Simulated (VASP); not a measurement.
# ZrC: electron bands, by element

ZrC, cubic, space group Fm3̄m (No. 225), a = 4.667 Å. Computed with AM05 in VASP (8 × 8 × 8 k-points). The size of the dots shows how much of each state lies on each element, as shares of the weight projected on atoms.

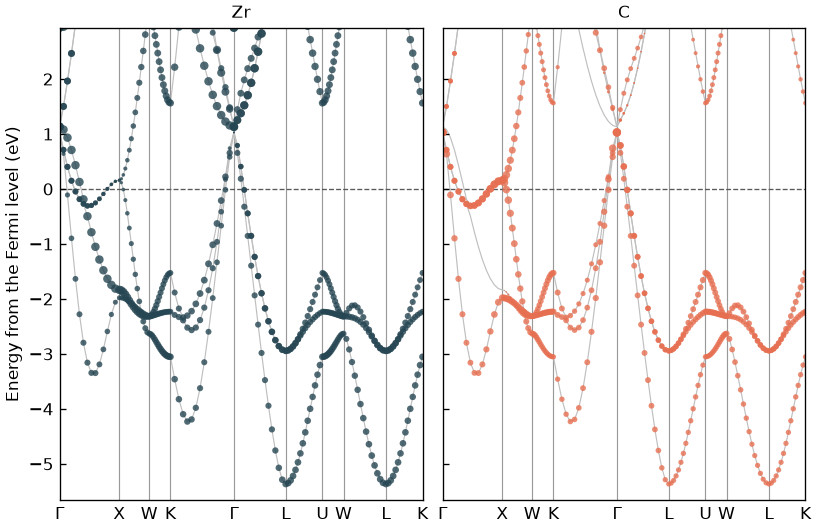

Within 0.3 eV of the Fermi level the states on these lines have 63 % of their weight on C and 37 % on Zr.

Measured cost: 17 s on 2 MPI ranks of Intel Xeon 6975P-C (Granite Rapids), shared host (VASP, SCF and bands, AM05, ZrC, 2 atoms, k-mesh 8×8×8, cutoff 520 eV).
